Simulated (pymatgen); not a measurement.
# Rb₄V₂S₄O₁₉ with part of its S replaced by Te

Rb₄V₂S₄O₁₉ (space group P1̄, No. 2), a = 8.030 Å, b = 11.059 Å, c = 12.291 Å, α = 77.9°, β = 76.5° and γ = 71.9° (computed by DFT). Kinematic patterns for Cu Kα radiation (1.5418 Å), with 5 %, 20 % and 30 % of the S atoms replaced at random by Te. Each pattern is scaled to its strongest line.

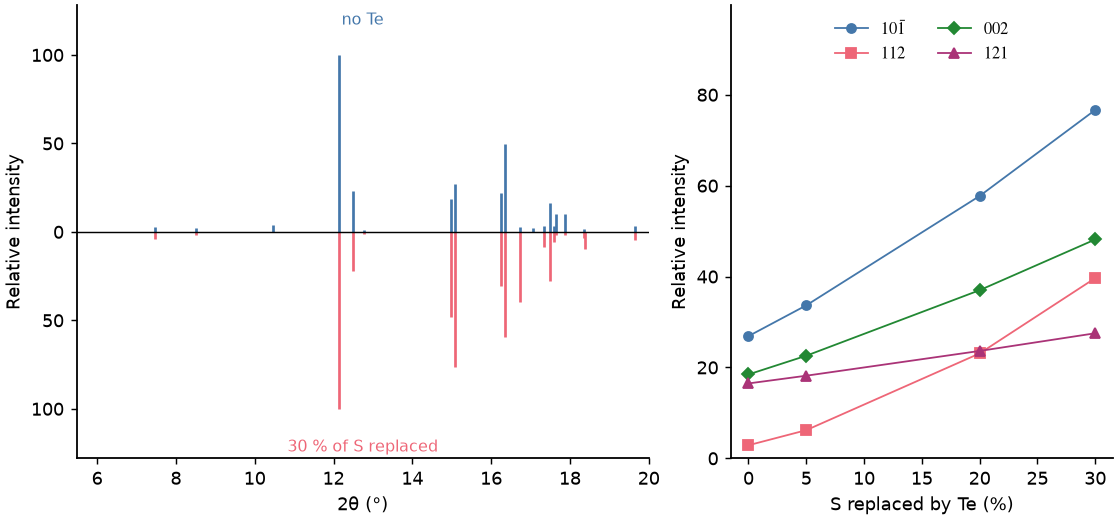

(101̄) at 15.08° changes most, from 27 % of the strongest line to 77 %. Te has 52 electrons, S 16, so the site scatters X-rays more strongly, and lines in which it adds to or cancels the other atoms grow or fade. The cell was kept fixed, so the lines stay where they are; in a real solid solution the lattice constants would change too and shift them. Whether Rb₄V₂S₄O₁₉ takes this structure at room conditions isn't tested here.

Run times and hardware (pymatgen, X-ray powder pattern, Rb4V2S4O19): 4 runs, 2.9 to 3.2 s each, on 1 thread of Arm Neoverse N1, shared host.
